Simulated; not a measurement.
## CHOS2 (charge −1): single-point calculation

The run: single-point calculation of CHOS2, charge −1. Method and program: RKS B3LYP-D4/def2-TZVPPD.

The geometry comes from this level: PBE0-D4/def2-TZVPD.

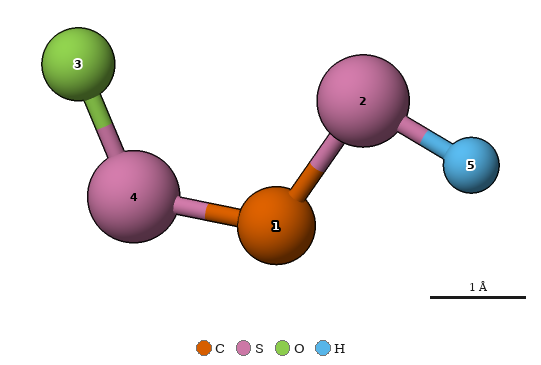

Figure 1. The structure as given in the input (ball-and-stick view, seen at a tilt; atoms are numbered from 1 in the order of the input).

### Input
```yaml
crystal:
  periodic: [false, false, false]
  atoms:
    - {symbol: C, position_ang: [-0.272690, 0.270851, 0.316913]}
    - {symbol: S, position_ang: [1.092109, 0.811976, 1.235173]}
    - {symbol: O, position_ang: [1.397709, -1.276094, -1.154693]}
    - {symbol: S, position_ang: [-0.005973, -0.782524, -0.865424]}
    - {symbol: H, position_ang: [0.435179, 1.640496, 2.071755]}
basis:
  gaussian: {orbitals: "def2-TZVPPD.json"}
total_charge: -1
hamiltonian: {xc: {name: B3LYP}, dispersion: d4}
```

Run on 2 threads of Arm Neoverse V2, 23 GiB of memory available, shared host.

Command:
```bash
dft run in.yaml --threads 2 --pin off --events-out ev --progress --plain --max-ram 4352MiB
```

### What the program printed
```
Functional definition: B3LYP
  name "B3LYP"
  cite "Stephens, Devlin, Chabalowski & Frisch, J. Phys. Chem. 98, 11623 (1994) doi:10.1021/j100096a001"
  cite "Becke, Phys. Rev. A 38, 3098 (1988) doi:10.1103/PhysRevA.38.3098"
  cite "Lee, Yang & Parr, Phys. Rev. B 37, 785 (1988) doi:10.1103/PhysRevB.37.785"
  cite "Vosko, Wilk & Nusair, Can. J. Phys. 58, 1200 (1980) doi:10.1139/p80-159"
  parameter a0 = 0.2
  parameter ax = 0.72
  parameter ac = 0.81
  exchange = (1 - a0 - ax)*slater_x + ax*b88_x + a0*exact_x
  correlation = (1 - ac)*vwn_rpa_c + ac*lyp_c
1105 factors; their error is unknown
mean field evaluation 1: about -24769.8531 eV, gradient 4.3e1 eV
mean field evaluation 2: about -24761.3943 eV, gradient 7.3e1 eV
mean field evaluation 4: about -24773.4005 eV, gradient 8.9e0 eV
mean field evaluation 8: about -24773.5575 eV, gradient 1.5e-1 eV
mean field evaluation 16: about -24773.6046 eV, gradient 6.8e-5 eV
mean field -24773.60461476 eV, -910.4131774401 hartree, gradient 6.8e-5 eV, S^2 0.000000; 0 other end points of the search recorded, 0 dependent functions left out
reference -24773.60486840 eV, -910.4131867610 hartree; 24, 24 occupied and 172, 172 virtual orbitals, 1105 factors
Total energy: -24773.85631486 eV, -910.4224272482 hartree
```

### Summary

| quantity | value |
| --- | --- |
| outcome | converged |
| total energy | −24773.8563 eV |
| mean-field energy | −24773.6049 eV |
| dispersion energy | −0.2514 eV |
| SCF solution under orbital rotations | stable |
| wall time | 3.4 s (CPU time 6.6 s) |
| peak memory | 0.34 GiB |
